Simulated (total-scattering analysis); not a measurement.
# Who sits next to whom in liquid Cu₃Pd?

The sample is liquid Cu₃Pd at 1800 K, 500 atoms in a periodic box. The method: classical molecular dynamics, EAM universal-3 functions (Foiles, Baskes and Daw, Phys. Rev. B 33, 7983 (1986)). The density is 8.46 g/cm³. All curves are averages over 5.2 ps.

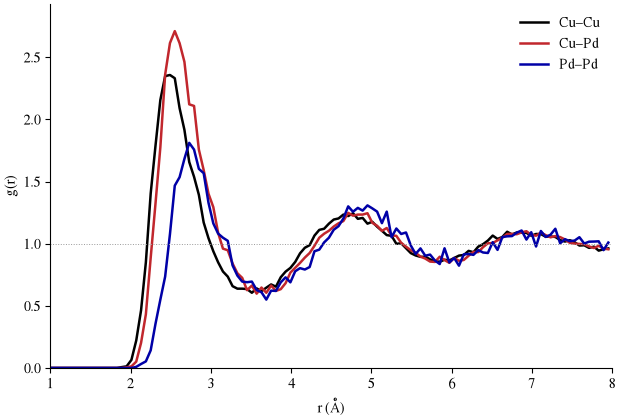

The Cu–Cu curve has its first peak at 2.51 Å and its first minimum at 3.54 Å. Counting up to there gives 8.96 Cu atoms around each Cu. g(r) doesn't fall to zero there (it stays at 0.62), so the count depends somewhat on where the shell is taken to end. Far out g(r) tends to 1, the average density: there is no long-range order. Where g is still large at the end of a shell, the count depends much on where that end is set.

| pair a–b | first peak (Å) | end of the first shell (Å) | g there | b around a | a around b |
| --- | --- | --- | --- | --- | --- |
| Cu–Cu | 2.51 | 3.54 | 0.62 | 8.96 | 8.96 |
| Cu–Pd | 2.53 | 3.62 | 0.62 | 3.54 | 10.61 |
| Pd–Pd | 2.75 | 3.70 | 0.60 | 2.81 | 2.81 |

Unless a measurement is named, the values are calculated.

Measured cost: 20 s on 1 thread of Arm Neoverse V1, shared host (LAMMPS, dynamics of 29069 steps in all, Cu3Pd, 500 atoms).
